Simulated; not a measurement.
# Atoms in MgS

MgS, cubic, space group F4̄3m (No. 216), with a = 5.652 Å. This is the relaxed structure, by PBEsol.

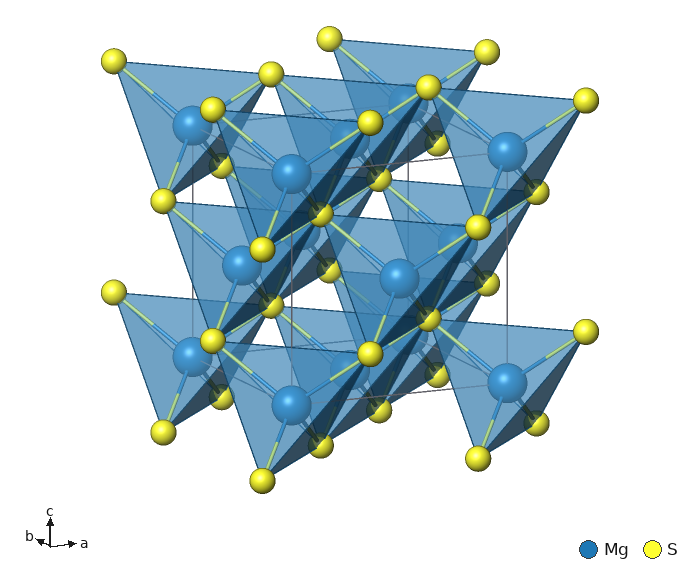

The Mg atoms sit inside the shaded polyhedra. Thin lines mark the conventional cell. Atoms beyond the cell are drawn where they complete the neighbours of those inside.

Each Mg has four S neighbours, 2.45 Å away, at the corners of a regular tetrahedron. The MgS₄ tetrahedra share corners with one another. Each S is bound to four Mg. Taken together, the bonds run through the whole crystal in three dimensions.

With 4 formula units in a cell of 180.5 Å³ the density is 2.07 g/cm³. MgS normally takes another structure (Fm3̄m).

Measured cost: 1.1 s on 4 threads of Arm Neoverse V2, shared host (cell relaxation, PBEsol, MgS, 2 atoms, k-mesh 8×8×8, cutoff 420 eV).
